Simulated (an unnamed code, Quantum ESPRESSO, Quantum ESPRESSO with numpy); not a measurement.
# CdF2: band edges in two programs, part 3 of 4

Aim: do two plane-wave programs agree on the gap, masses and deformation potentials of CdF2?

Quantum ESPRESSO 7.5 and the unnamed code; DFT LDA, scalar-relativistic, plane waves, GBRV ultrasoft pseudopotentials (the session's first sound run).

So far, gap (eV): step 4 (effective masses, Quantum ESPRESSO) 2.91.

**5. Transport from the interpolated bands, Quantum ESPRESSO**

The bands are interpolated by star functions and summed on a fine mesh. With rigid bands and one relaxation time τ, the Seebeck coefficient is free of τ and the conductivities scale with it.

This step: DFT LDA, scalar-relativistic, plane waves, GBRV ultrasoft pseudopotentials (Quantum ESPRESSO with numpy post-processing).

This step gave:

```
hole density-of-states mass at 300 K     : 11.2 m_e, all valleys
electron density-of-states mass at 300 K : 0.368 m_e, all valleys; rough where light
gap used                                 : 2.913 eV
```

Mean of the diagonal. Seebeck coefficient against n-type doping:

| n-type doping (cm^-3) | 300 K (μV/K) | 600 K (μV/K) | 900 K (μV/K) |
| --- | --- | --- | --- |
| 1.0e17 | -563 | -654 | -707 |
| 1.0e18 | -366 | -456 | -509 |
| 3.0e18 | -274 | -362 | -415 |
| 1.0e19 | -179 | -262 | -313 |
| 3.0e19 | -106 | -176 | -224 |
| 1.0e20 | -52.1 | -98.4 | -136 |
| 3.0e20 | -26.2 | -51.7 | -76 |
| 1.0e21 | -12.9 | -25.2 | - |

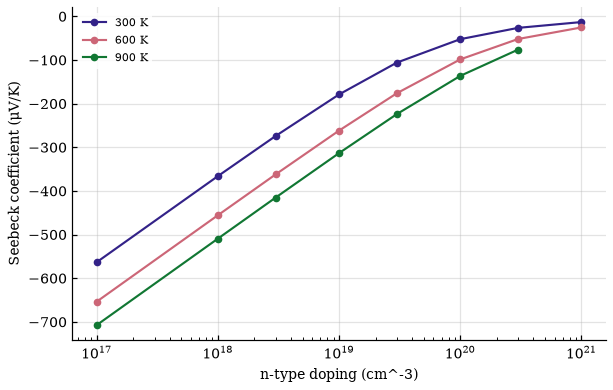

Seebeck coefficient against n-type doping.

Mean of the diagonal. The Seebeck coefficient by p-type doping:

| p-type doping (cm^-3) | 300 K (μV/K) | 600 K (μV/K) | 900 K (μV/K) |
| --- | --- | --- | --- |
| 1.0e17 | 1000 | 1076 | 1118 |
| 1.0e18 | 802 | 878 | 920 |
| 3.0e18 | 707 | 783 | 825 |
| 1.0e19 | 604 | 680 | 722 |
| 3.0e19 | 509 | 585 | 627 |
| 1.0e20 | 406 | 481 | 523 |
| 3.0e20 | 313 | 387 | 429 |
| 1.0e21 | 215 | 284 | 326 |

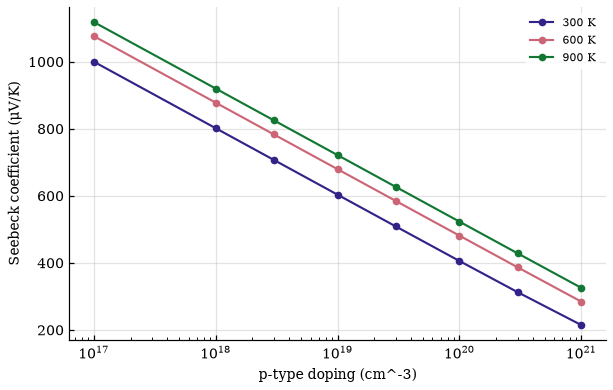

Seebeck coefficient against p-type doping.

Settings: bands on 18×18×18 points, 1247 star functions (5 a point), sums on 108×108×108; no shift of the gap.

**6. Deformation potentials, Quantum ESPRESSO**

Levels of different cells share no zero. Differences between bands need none; single edges are taken against the potential at the nuclei.

This step gave:

| Property | Result |
| --- | --- |
| bulk modulus | 127.6 GPa |
| conduction volume potential | -4.605 eV, from the electrostatic potential at the nuclei |
| valence volume potential | -1.12 eV, from the electrostatic potential at the nuclei |
| C11 | 203.9 GPa |
| C12 | 88.9 GPa |
| C44 | 25.9 GPa |
| effective acoustic potentials | 4.61 eV, electrons, as the scattering model takes them: the volume part, with a shear part where a uniaxial potential or b and d were obtained; below cubic symmetry the r.m.s. over the strain directions that were run, each counted once |
| volume deformation potential of the gap | -3.486 eV, dE_gap/dlnV |
| pressure coefficient of the gap | 27.3 meV/GPa |

Central differences at +-0.01; hydro per unit volume strain; trig: xy = yz = xz; mean over a degenerate set; potential at the nuclei: smooth potential under a Gaussian of 0.2 Å, mean over atoms; neither reference gives absolute potentials. Deformation, by row:

| strain | band | point | kx (Å⁻¹) | ky (Å⁻¹) | kz (Å⁻¹) | dE/d(strain), from the electrostatic potential at the nuclei (eV) | the same from the deepest semicore band (eV) | lowest branch less the mean (eV) | highest branch less the mean (eV) |
| --- | --- | --- | --- | --- | --- | --- | --- | --- | --- |
| hydro | conduction | Γ | 0 | 0 | 0 | -4.605 | - | - | - |
| hydro | valence | W | 0 | 0.592 | 1.184 | -1.12 | - | - | - |
| zz | conduction | Γ | 0 | 0 | 0 | -4.604 | - | - | - |
| zz | valence | W | 0 | 0.592 | 1.184 | -1.411 | - | - | - |
| zz | valence | W | 0 | 1.184 | 0.592 | -0.542 | - | - | - |
| trig | conduction | Γ | 0 | 0 | 0 | 0.024 | - | - | - |
| trig | valence | W | 0 | 0.592 | 1.184 | -0.009 | - | - | - |

One per cent more volume, by uniform scaling, moves the gap of 2.91 eV by -35 meV.

**7. Zone-centre phonons and dielectric response, Quantum ESPRESSO**

Polar scattering is set by the two dielectric constants and the longitudinal optical modes, which linear response at the zone centre gives.

This step: DFT LDA, scalar-relativistic, plane waves, GBRV ultrasoft pseudopotentials (Quantum ESPRESSO 7.5).

File ph.in:

```
phonons
&inputph
   prefix = 'x'
   outdir = './tmp'
   fildyn = 'g.dyn'
   tr2_ph = 1.0d-16
   epsil = .true.
/
0.000000000 0.000000000 0.000000000
```

File scf.in:

```
&control
   calculation = 'scf'
   prefix = 'x'
   outdir = './tmp'
   pseudo_dir = './pseudo'
   tprnfor = .true.
   tstress = .true.
/
&system
   ibrav = 0
   nat = 3
   ntyp = 2
   ecutwfc = 45.0
   ecutrho = 270.0
   occupations = 'fixed'
   nbnd = 15
/
&electrons
   conv_thr = 1.0d-12
   mixing_beta = 0.7
   electron_maxstep = 100
/
ATOMIC_SPECIES
 Cd    112.4140  Cd.upf
 F      18.9984  F.upf
CELL_PARAMETERS angstrom
     0.000000000    2.653749197    2.653749197
     2.653749197    0.000000000    2.653749197
     2.653749197    2.653749197    0.000000000
ATOMIC_POSITIONS crystal
 Cd     0.000000000   0.000000000   0.000000000
 F      0.250000000   0.250000000   0.250000000
 F      0.750000000   0.750000000   0.750000000
K_POINTS automatic
 6 6 6 0 0 0
```

The run is started by

```bash
$ OMP_NUM_THREADS=1 mpirun -n 4 ph.x -nk 4 -in ph.in > ph.out
```

The log of the run:

```text
[banner, memory and clock lines left out]
Program PHONON v.7.5

     ./tmp/x.save/

     IMPORTANT: XC functional enforced from input :
     Exchange-correlation= PZ
                           (   1   1   0   0   0   0   0)
     Any further DFT definition will be discarded
     Please, verify this is what you really want

     G-vector sticks info

     negative rho (up, down):  2.076E-02 0.000E+00
     Reading collected, re-writing distributed wavefunctions in ./tmp/

     Number and degeneracy of irreps per q-point
       N         xq(1)         xq(2)         xq(3)   N irreps
       1   0.000000000   0.000000000   0.000000000       3
        3   3   3

     Calculation of q =    0.0000000   0.0000000   0.0000000

     phonons

     bravais-lattice index     =            0
     lattice parameter (alat)  =       7.0921  a.u.
     unit-cell volume          =     252.2355 (a.u.)^3
     number of atoms/cell      =            3
     number of atomic types    =            2
     kinetic-energy cut-off    =      45.0000  Ry
     charge density cut-off    =     270.0000  Ry
     convergence threshold     =      1.0E-16
     beta                      =       0.7000
     number of iterations used =            4
     Exchange-correlation= PZ
                           (   1   1   0   0   0   0   0)

     celldm(1)=    7.09208  celldm(2)=    0.00000  celldm(3)=    0.00000
     celldm(4)=    0.00000  celldm(5)=    0.00000  celldm(6)=    0.00000

     crystal axes: (cart. coord. in units of alat)
               a(1) = (  0.0000  0.7071  0.7071 )
               a(2) = (  0.7071  0.0000  0.7071 )
               a(3) = (  0.7071  0.7071  0.0000 )

     reciprocal axes: (cart. coord. in units 2 pi/alat)
               b(1) = ( -0.7071  0.7071  0.7071 )
               b(2) = (  0.7071 -0.7071  0.7071 )
               b(3) = (  0.7071  0.7071 -0.7071 )

     Atoms inside the unit cell:

     Cartesian axes

     site n.  atom      mass           positions (alat units)
        1  Cd    112.4140   tau(    1) = (    0.00000    0.00000    0.00000  )
        2  F      18.9984   tau(    2) = (    0.35355    0.35355    0.35355  )
        3  F      18.9984   tau(    3) = (    1.06066    1.06066    1.06066  )

     Computing dynamical matrix for
                    q = (   0.0000000   0.0000000   0.0000000 )

     49 Sym.Ops. (with q -> -q+G )

     G cutoff =  343.9945  (  18883 G-vectors)     FFT grid: ( 40, 40, 40)
     G cutoff =  229.3297  (  10177 G-vectors)  smooth grid: ( 32, 32, 32)
     number of k points=    16
                       cart. coord. in units 2pi/alat
        k(    1) = (   0.0000000   0.0000000   0.0000000), wk =   0.0092593
        k(    2) = (   0.1178511   0.1178511  -0.1178511), wk =   0.0740741
        k(    3) = (   0.2357023   0.2357023  -0.2357023), wk =   0.0740741
        k(    4) = (  -0.3535534  -0.3535534   0.3535534), wk =   0.0370370
        k(    5) = (   0.2357023   0.0000000  -0.0000000), wk =   0.0555556
        k(    6) = (   0.3535534   0.1178511  -0.1178511), wk =   0.2222222
        k(    7) = (  -0.2357023  -0.4714045   0.4714045), wk =   0.2222222
        k(    8) = (  -0.1178511  -0.3535534   0.3535534), wk =   0.2222222
        k(    9) = (   0.0000000  -0.2357023   0.2357023), wk =   0.1111111
        k(   10) = (   0.4714045   0.0000000  -0.0000000), wk =   0.0555556
        k(   11) = (  -0.1178511  -0.5892557   0.5892557), wk =   0.2222222
        k(   12) = (  -0.0000000  -0.4714045   0.4714045), wk =   0.1111111
        k(   13) = (  -0.7071068   0.0000000   0.0000000), wk =   0.0277778
        k(   14) = (  -0.2357023  -0.4714045   0.7071068), wk =   0.2222222
        k(   15) = (  -0.1178511  -0.3535534   0.5892557), wk =   0.2222222
        k(   16) = (  -0.7071068   0.2357023   0.0000000), wk =   0.1111111

     PseudoPot. # 1 for Cd read from file:
     ./pseudo/Cd.upf
     Pseudo is Ultrasoft + core correction, Zval = 12.0
     Using radial grid of  889 points,  6 beta functions with:
                l(1) =   0
                l(2) =   0
                l(3) =   1
                l(4) =   1
                l(5) =   2
                l(6) =   2
     Q(r) pseudized with  6 coefficients,  rinner =    1.000   1.000   1.000
                                                       1.000   1.000

     PseudoPot. # 2 for F  read from file:
     ./pseudo/F.upf
     Pseudo is Ultrasoft, Zval =  7.0
     Using radial grid of  799 points,  4 beta functions with:
                l(1) =   0
                l(2) =   0
                l(3) =   1
                l(4) =   1
     Q(r) pseudized with  8 coefficients,  rinner =    0.950   0.950   0.950

     Mode symmetry, O_h (m-3m)  point group:

     Electric field:
     Dielectric constant
     Born effective charges as d Force / d E

     Atomic displacements:
     There are    3 irreducible representations

     Representation     1      3 modes -  To be done

     Representation     2      3 modes -  To be done

     Representation     3      3 modes -  To be done

     Alpha used in Ewald sum =   2.6000

     negative rho (up, down):  2.076E-02 0.000E+00

     Electric Fields Calculation

      thresh= 1.000E-02 alpha_mix =  0.700 |ddv_scf|^2 =  2.856E-08

      thresh= 1.690E-05 alpha_mix =  0.700 |ddv_scf|^2 =  1.668E-09

      thresh= 4.084E-06 alpha_mix =  0.700 |ddv_scf|^2 =  4.018E-11

      thresh= 6.339E-07 alpha_mix =  0.700 |ddv_scf|^2 =  4.319E-13

      thresh= 6.572E-08 alpha_mix =  0.700 |ddv_scf|^2 =  5.431E-15

      thresh= 7.370E-09 alpha_mix =  0.700 |ddv_scf|^2 =  2.373E-17

     End of electric fields calculation

          Dielectric constant in cartesian axis

          (       2.919963957       0.000000000       0.000000000 )
          (       0.000000000       2.919963957      -0.000000000 )
          (      -0.000000000       0.000000000       2.919963957 )

          Effective charges (d Force / dE) in cartesian axis without acoustic sum rule applied (asr)

           atom    1  Cd    Mean Z*:        2.44849
      Ex  (        2.44849        0.00000        0.00000 )
      Ey  (        0.00000        2.44849        0.00000 )
      Ez  (        0.00000        0.00000        2.44849 )
           atom    2  F     Mean Z*:       -1.22221
      Ex  (       -1.22221       -0.00000       -0.00000 )
      Ey  (        0.00000       -1.22221       -0.00000 )
      Ez  (       -0.00000        0.00000       -1.22221 )
           atom    3  F     Mean Z*:       -1.22221
      Ex  (       -1.22221        0.00000        0.00000 )
      Ey  (        0.00000       -1.22221       -0.00000 )
      Ez  (       -0.00000       -0.00000       -1.22221 )

          Effective charges Sum: Mean:        0.00406
              0.00406        0.00000        0.00000
              0.00000        0.00406        0.00000
              0.00000        0.00000        0.00406

          Effective charges (d Force / dE) in cartesian axis with asr applied:
           atom    1  Cd    Mean Z*:        2.44713
      E*x (        2.44713        0.00000        0.00000 )
      E*y (        0.00000        2.44713        0.00000 )
      E*z (        0.00000        0.00000        2.44713 )
           atom    2  F     Mean Z*:       -1.22357
      E*x (       -1.22357       -0.00000       -0.00000 )
      E*y (       -0.00000       -1.22357       -0.00000 )
      E*z (       -0.00000       -0.00000       -1.22357 )
           atom    3  F     Mean Z*:       -1.22357
      E*x (       -1.22357        0.00000       -0.00000 )
      E*y (       -0.00000       -1.22357       -0.00000 )
      E*z (       -0.00000       -0.00000       -1.22357 )

     Representation #   1 modes #   1   2   3

     Self-consistent Calculation

      thresh= 1.000E-02 alpha_mix =  0.700 |ddv_scf|^2 =  1.253E-06

      thresh= 1.119E-04 alpha_mix =  0.700 |ddv_scf|^2 =  3.637E-09

      thresh= 6.031E-06 alpha_mix =  0.700 |ddv_scf|^2 =  2.201E-11

      thresh= 4.691E-07 alpha_mix =  0.700 |ddv_scf|^2 =  7.811E-14

      thresh= 2.795E-08 alpha_mix =  0.700 |ddv_scf|^2 =  1.672E-16

      thresh= 1.293E-09 alpha_mix =  0.700 |ddv_scf|^2 =  5.645E-18

     End of self-consistent calculation

     Convergence has been achieved

     Representation #   2 modes #   4   5   6

     Self-consistent Calculation

      thresh= 1.000E-02 alpha_mix =  0.700 |ddv_scf|^2 =  7.050E-07

      thresh= 8.396E-05 alpha_mix =  0.700 |ddv_scf|^2 =  5.631E-09

      thresh= 7.504E-06 alpha_mix =  0.700 |ddv_scf|^2 =  4.022E-10

      thresh= 2.005E-06 alpha_mix =  0.700 |ddv_scf|^2 =  6.352E-13

      thresh= 7.970E-08 alpha_mix =  0.700 |ddv_scf|^2 =  7.599E-15

      thresh= 8.717E-09 alpha_mix =  0.700 |ddv_scf|^2 =  4.264E-17

     End of self-consistent calculation

     Convergence has been achieved

     Representation #   3 modes #   7   8   9

     Self-consistent Calculation

      thresh= 1.000E-02 alpha_mix =  0.700 |ddv_scf|^2 =  1.717E-06

      thresh= 1.310E-04 alpha_mix =  0.700 |ddv_scf|^2 =  1.451E-07

      thresh= 3.809E-05 alpha_mix =  0.700 |ddv_scf|^2 =  6.956E-11

      thresh= 8.340E-07 alpha_mix =  0.700 |ddv_scf|^2 =  1.843E-12

      thresh= 1.358E-07 alpha_mix =  0.700 |ddv_scf|^2 =  3.519E-15

      thresh= 5.932E-09 alpha_mix =  0.700 |ddv_scf|^2 =  7.102E-17

     End of self-consistent calculation

     Convergence has been achieved

     Number of q in the star =    1
     List of q in the star:
          1   0.000000000   0.000000000   0.000000000

          Dielectric constant in cartesian axis

          (       2.919963957       0.000000000       0.000000000 )
          (       0.000000000       2.919963957      -0.000000000 )
          (      -0.000000000       0.000000000       2.919963957 )

          Effective charges (d Force / dE) in cartesian axis without acoustic sum rule applied (asr)

           atom    1  Cd    Mean Z*:        2.44849
      Ex  (        2.44849        0.00000        0.00000 )
      Ey  (        0.00000        2.44849        0.00000 )
      Ez  (        0.00000        0.00000        2.44849 )
           atom    2  F     Mean Z*:       -1.22221
      Ex  (       -1.22221       -0.00000       -0.00000 )
      Ey  (        0.00000       -1.22221       -0.00000 )
      Ez  (       -0.00000        0.00000       -1.22221 )
           atom    3  F     Mean Z*:       -1.22221
      Ex  (       -1.22221        0.00000        0.00000 )
      Ey  (        0.00000       -1.22221       -0.00000 )
      Ez  (       -0.00000       -0.00000       -1.22221 )

          Effective charges Sum: Mean:        0.00406
              0.00406        0.00000        0.00000
              0.00000        0.00406        0.00000
              0.00000        0.00000        0.00406

          Effective charges (d Force / dE) in cartesian axis with asr applied:
           atom    1  Cd    Mean Z*:        2.44713
      E*x (        2.44713        0.00000        0.00000 )
      E*y (        0.00000        2.44713        0.00000 )
      E*z (        0.00000        0.00000        2.44713 )
           atom    2  F     Mean Z*:       -1.22357
      E*x (       -1.22357       -0.00000       -0.00000 )
      E*y (       -0.00000       -1.22357       -0.00000 )
      E*z (       -0.00000       -0.00000       -1.22357 )
           atom    3  F     Mean Z*:       -1.22357
      E*x (       -1.22357        0.00000       -0.00000 )
      E*y (       -0.00000       -1.22357       -0.00000 )
      E*z (       -0.00000       -0.00000       -1.22357 )

     Diagonalizing the dynamical matrix

     q = (    0.000000000   0.000000000   0.000000000 )

 **************************************************************************
     freq (    1) =      -0.273996 [THz] =      -9.139528 [cm-1]
     freq (    2) =      -0.273996 [THz] =      -9.139528 [cm-1]
     freq (    3) =      -0.273996 [THz] =      -9.139528 [cm-1]
     freq (    4) =       7.179464 [THz] =     239.481152 [cm-1]
     freq (    5) =       7.179464 [THz] =     239.481152 [cm-1]
     freq (    6) =       7.179464 [THz] =     239.481152 [cm-1]
     freq (    7) =       9.532056 [THz] =     317.955159 [cm-1]
     freq (    8) =       9.532056 [THz] =     317.955159 [cm-1]
     freq (    9) =       9.532056 [THz] =     317.955159 [cm-1]
 **************************************************************************

     Mode symmetry, O_h (m-3m)  point group:

     freq (   1-   3) =         -9.1  [cm-1]   --> T_1u G_15  G_4- I
     freq (   4-   6) =        239.5  [cm-1]   --> T_1u G_15  G_4- I
     freq (   7-   9) =        318.0  [cm-1]   --> T_2g G_25' G_5+ R
```

ε∞:

```
2.92 0.00 0.00
0.00 2.92 0.00
0.00 0.00 2.92
```

Born charge (rows field, columns displacement), before the sum rule (e), principal values of the symmetric part by kind of site:

| atom | atoms with these values | low | middle | high | mean |
| --- | --- | --- | --- | --- | --- |
| Cd1 | 1 | 2.45 | 2.45 | 2.45 | 2.45 |
| F2 | 2 | -1.22 | -1.22 | -1.22 | -1.22 |

In full for Cd1:

```
2.45 0.00 0.00
0.00 2.45 0.00
0.00 0.00 2.45
```

Normalised displacements of the dynamical-matrix file; no sum rule. Modes at Γ, with each element's share of the kinetic energy (negative means imaginary):

| mode | frequency (cm⁻¹) | symmetry | Cd % | F % |
| --- | --- | --- | --- | --- |
| 1 | -9.1 | T_1u G_15 G_4- I | 75 | 25 |
| 2 | -9.1 | T_1u G_15 G_4- I | 75 | 25 |
| 3 | -9.1 | T_1u G_15 G_4- I | 75 | 25 |
| 4 | 239.5 | T_1u G_15 G_4- I | 25 | 75 |
| 5 | 239.5 | T_1u G_15 G_4- I | 25 | 75 |
| 6 | 239.5 | T_1u G_15 G_4- I | 25 | 75 |
| 7 | 318.0 | T_2g G_25' G_5+ R | 0 | 100 |
| 8 | 318.0 | T_2g G_25' G_5+ R | 0 | 100 |
| 9 | 318.0 | T_2g G_25' G_5+ R | 0 | 100 |

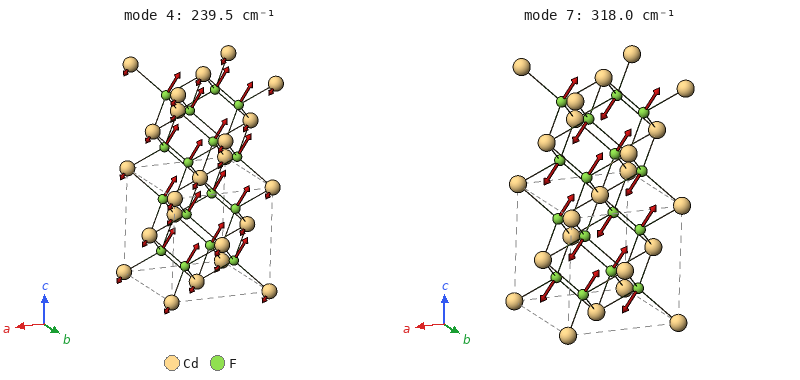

Displacement patterns of modes 4 and 7 at Γ; arrows are exaggerated. 1×1×2 conventional cells are drawn. Some periodic images of atoms are drawn too.

(Continued in part 4 of 4.)

[Launcher and loader lines and one remark on files are left out of these logs.]

[Logs are printed without paths, hosts, clocks, repeated set-up lines and the standing remarks that a program may print on its own settings, such as how far it seeks lower states.]

[Hosts, paths, dates, database ids (printed as entryN), source tags and the programs' standing remarks are cut or masked in the printed files.]
